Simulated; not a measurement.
## Run report: ZnSe, single-point calculation

System: ZnSe (F-43m, 2 atoms in the cell).
Method: DFT, PBE, plane waves, PAW, no spin polarisation.

The structure derives from an entry of the Crystallography Open Database.

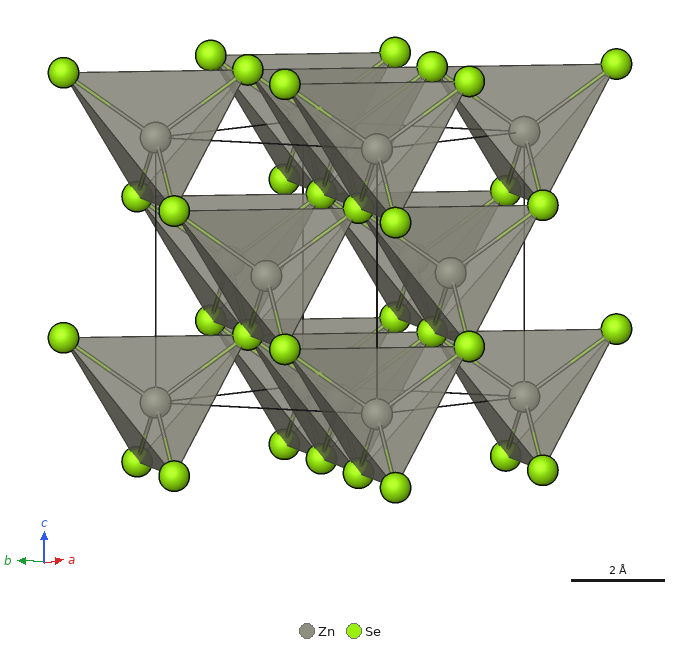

The structure as given in the input (polyhedral view of the cell 4 times as large as that of the calculation, set on its symmetry axes, seen at an oblique angle; polyhedra are completed across the faces of the cell).

**Input file**
```yaml
crystal:
  lattice:
    - [0.0, 2.8713302554, 2.8713302554]
    - [2.8713302554, 0.0, 2.8713302554]
    - [2.8713302554, 2.8713302554, 0.0]
  atoms:
    - { symbol: Zn, position: [0.0, 0.0, 0.0] }
    - { symbol: Se, position: [0.25, 0.25, 0.25] }
basis:
  ecutwfc: 420
kpoints:
  mp_grid: { grid: [4, 4, 4] }
  band_path:
    path:
      - [[0.0, 0.0, 0.0], [-0.5, -0.5, 0.0], [-0.375, -0.375, 0.25]]
      - [[-0.375, 0.0, 0.375], [0.0, 0.0, 0.0], [0.0, 0.0, 0.5], [-0.5, -0.25, 0.25], [-0.5, -0.5, 0.0]]
    npoints: 14
hamiltonian:
  xc: pbe
scf:
  occupations: { method: fixed }
  n_extra_bands: 6
output:
  forces: true
  stress: true
  eigenvalues: true
  populations: true
  dos: { projected: true, de: 0.02, nscf_kmesh: { grid: [6, 6, 6] } }
  bader: true
  write_density: true
  write_potential: true
  elf: true
  volumetric_format: npy
```

Command:
```bash
dft run input.yaml --threads 1 --pin off --max-ram 2560MiB --backend cpu --events-out ev --progress --plain --runs-dir out
```

**Output**
```
scf.n_extra_bands = 6 over 14 filled bands (N_el = 28.0): the run solves 20 bands
Engine: dft, x86_64-unknown-linux-gnu
Pseudopotentials: kind: paw
Pseudopotential: Zn, paw, valence charge 12, recommended cutoff 420 eV (normal), Zn.paw
Pseudopotential: Se, paw, valence charge 16, recommended cutoff 420 eV (normal), Se.paw
Functional definition: PBE
  parameter kappa = 0.804
  parameter beta = 0.06672455060314922
  exchange = pbe_x(kappa = kappa, mu = beta*pi^2/3)
  correlation = pbe_c(beta = beta)
Crystal: 2 atoms, lattice volume = 47.346 Å³
Basis set: ecut = 420 eV, 941 PW (Γ), exchange–correlation on 60×60×60 points (8 copies of the dense FFT grid, shifted against one another)
Bands: 20, of which v1, the nominal top of the filled ones, is band 14 counted from 1 (13 counted from 0)
Symmetry: 24 space group operations
Space group: F-43m (ITA 216), of the structure as read, at distance tolerance 3.6e-5 Å
k-points: 8 of 64 (time reversal used)
Non-local potential: Zn, projectors of the file, l = 0: 2, l = 1: 2, l = 2: 3, l = 3: 1
Non-local potential: Se, projectors of the file, l = 0: 2, l = 1: 2, l = 2: 3, l = 3: 1
PAW form: soft (Blöchl's): semilocal exchange-correlation on the pseudo side does not see the compensation charge
PAW one-centre angular grid: Zn, 590 points (default); XC on 64 Gauss nodes
PAW one-centre angular grid: Se, 590 points (default); XC on 64 Gauss nodes
Initial density: superposition of atomic densities (neutral atoms: chi_scale 0, normalization atom), corrected by the library's trained network
Initial wavefunctions: pseudopotential atomic-orbital guess
Functional: x = pbe(κ = 0.804, μ = 0.2195149727645171), c = pbe(β = 0.06672455060314922)
SCF iter   1: F=—  HF=-8789.473116 eV  |F-HF|=—  |Δ(HF+E_count)|=         —  Δρ=7.50e-4  dr2=2.58e-4  ethr=1.77e-3  ⟨swp⟩=5.0  Hψ=698  notcnv=0  defer=27
preconditioner: auto → none  [insulator: Δε(μ)=1.125 eV  Ē_g=13.463 eV  n_scr=14 (ndim 8)  ℏωp=22.9 eV  f_vac=0.132  ε∞_Penn≈3.9]
SCF iter   2: F=—  HF=-8789.472940 eV  |F-HF|=—  |Δ(HF+E_count)|=   1.76e-4  Δρ=2.66e-4  dr2=1.96e-5  ethr=9.21e-7  ⟨swp⟩=2.0  Hψ=319  notcnv=0  defer=28
SCF iter   3: F=—  HF=-8789.472946 eV  |F-HF|=—  |Δ(HF+E_count)|=   5.96e-6  Δρ=1.45e-4  dr2=5.10e-6  ethr=6.99e-8  ⟨swp⟩=2.0  Hψ=258  notcnv=0  defer=23
SCF iter   4: F=—  HF=-8789.472958 eV  |F-HF|=—  |Δ(HF+E_count)|=   1.13e-5  Δρ=5.98e-5  dr2=1.83e-6  ethr=1.82e-8  ⟨swp⟩=2.0  Hψ=218  notcnv=0  defer=28
SCF iter   5: F=—  HF=-8789.472957 eV  |F-HF|=—  |Δ(HF+E_count)|=   3.08e-7  Δρ=2.26e-5  dr2=1.23e-7  ethr=6.53e-9  ⟨swp⟩=2.0  Hψ=210  notcnv=0  defer=27
SCF iter   6: F=-8789.472957 eV  HF=-8789.472957 eV  |F-HF|=4.96e-9  |Δ(HF+E_count)|=   5.28e-9  Δρ=5.68e-6  dr2=7.71e-9  ethr=3.57e-10  ⟨swp⟩=11.4  Hψ=1065  notcnv=0
SCF 1 converged in 6 iterations: F = -8789.472957 eV  dr2 = 7.71e-9
  greatest PAW one-centre occupation: 1.000 electrons in one spin orbital (limit 2), on the Se atom at site 1 (counted from 0), in its partial waves of l = 2
```

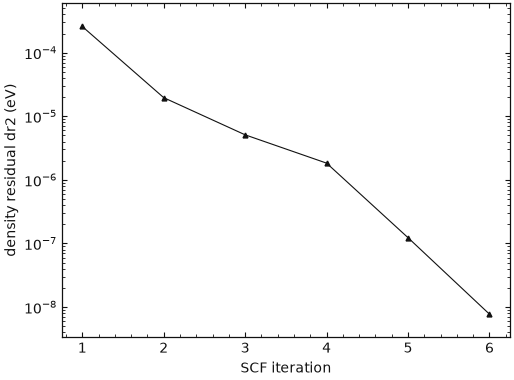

Convergence of the self-consistent field: density residual dr2 against the SCF iteration. The residual falls at every step.

```
NSCF: frozen V_eff on 86 k-points
NSCF: frozen V_eff on 16 k-points
SCF converged after 6 iterations
Free energy (F): -8789.472957 eV
Harris-Foulkes:  -8789.472957 eV  (|F-HF|=4.96e-9)
Internal energy: -8789.472957 eV  (E = F + TS)
E sigma→0 (E₀):  -8789.472957 eV
Fermi energy:    6.278761 eV
--- Per-component energies (eV) ---
  E_band       = -392.363598
  E_kinetic    = 249.506199
  E_local      = -4451.058302  (includes V_loc(G=0)·N_el)
  E_nonlocal   = 18.816967
  E_hartree    = 2059.594961
  E_xc         = -240.984420
  E_vxc        = -149.601071  (∫ρ·V_xc dr)
  E_paw        = -3739.969182  (= ΣΔE_a)
  E_vpaw       = -179.213012  (= ΣTr[D̂ρ^β])
  E_aug_tail   = -0.000924  (compensation charges beyond the density's cutoff)
  E_ewald      = -2685.378257
  E_smearing   = -0.000000  (= −TS)
  E_closure    = -0.000000  (closes the sum)
  Σ components = -8789.472957   (vs F -8789.472957, Δ=0.00e0)
--- Forces (eV/Å), atoms counted from 1 ---
  atom   1  Zn     0.00000000    -0.00000000    -0.00000000
  atom   2  Se    -0.00000000     0.00000000     0.00000000
  max |Σ_I F_I| component: 1.94e-16 eV/Å
--- Stress (GPa, compression-positive) ---
        0.009859       0.000000      -0.000000
       -0.000000       0.009859       0.000000
        0.000000       0.000000       0.009859
  P = ⅓ Tr σ = 0.0099 GPa (0.099 kbar)
--- Band table (eV; the first three rows and the last of 8) ---
  k-point 0: bands = ["-40.4566", "-40.4566", "-40.4566", "-40.4528", "-40.4528", "-6.7328", "-0.1570", "-0.1570", "-0.1570", "0.1760", "0.1760", "6.2788", "6.2788", "6.2788", "7.3978", "12.0765", "12.0765", "12.0765", "16.0412", "17.6645"]
  k-point 1: bands = ["-40.4566", "-40.4565", "-40.4565", "-40.4528", "-40.4528", "-6.3975", "-0.1110", "-0.1110", "-0.0888", "0.1763", "0.1763", "3.3225", "5.8328", "5.8328", "8.9079", "12.6841", "12.6841", "12.7246", "16.6649", "16.6649"]
  k-point 2: bands = ["-40.4565", "-40.4564", "-40.4564", "-40.4528", "-40.4528", "-6.0062", "-0.0772", "-0.0772", "0.1926", "0.1926", "0.3219", "1.2885", "5.4646", "5.4646", "8.7378", "12.6526", "12.6526", "14.7249", "17.0544", "19.2220"]
  k-point 7: bands = ["-40.4565", "-40.4565", "-40.4563", "-40.4528", "-40.4527", "-5.7558", "-0.0428", "0.0287", "0.1492", "0.1518", "0.4474", "1.7699", "3.6691", "3.7898", "11.6363", "11.7503", "13.1392", "13.9848", "17.6813", "19.8616"]
--- Löwdin populations: 2 sites ---
  site symbol       q [e]
     0     Zn     10.7674
     1     Se     17.0427
  spilling = 0.006782 (of n_electrons = 28.000000)
--- Bader charges: 2 sites ---
  site symbol  charge [e]  shift [e]
     0     Zn      0.7626     0.0004
     1     Se     -0.7626     0.0004
  estimated error of the sums over rays = 2.1e-4 e
```

**Summary**

```tsv
quantity	value
outcome	converged
space group (tolerance 0.01 Å)	F-43m (216)
electrons treated	28
free energy	−8789.4730 eV
Fermi energy	6.279 eV
gap on the k-point mesh	1.12 eV
gap on the band path	1.12 eV
pressure	0.01 GPa
largest force (length of the vector)	under 0.001 eV/Å
hardware	1 thread of Intel Xeon (Granite Rapids), 176 GiB of memory available, shared host
wall time	16 s
peak memory	0.34 GiB
```

**Notes**

These settings are looser than, or depart from, a standard set-up, so the numbers are not reference values for this system.
